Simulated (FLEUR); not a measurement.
# Magnetic order in a calculation of KMnF₃

KMnF₃ in the cubic space group Pm3̄m. Collinear spins, LDA+U in FLEUR. Arrows show the moments; their direction in space is only a way to draw them. Other atoms are drawn small. Thin lines mark a cell that repeats in the calculation.

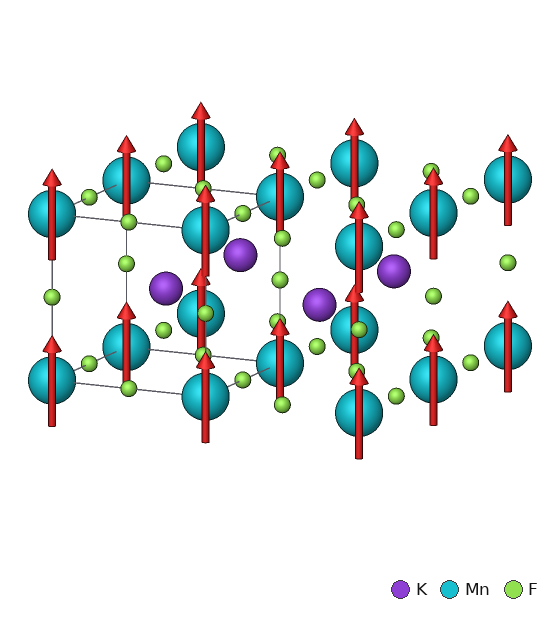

The Mn atoms carry 4.70 μB each, as FLEUR attributes them to the atoms. The cell that ran holds one such atom, so the moments of all Mn atoms are parallel by construction. One run doesn't tell whether another order has a lower energy.

Measured cost: 44 s on 4 MPI ranks of Arm Neoverse V1, shared host (FLEUR, SCF, LDA+U, LAPW, spin-polarised, KMnF3, 5 atoms, k-mesh 6×6×6).
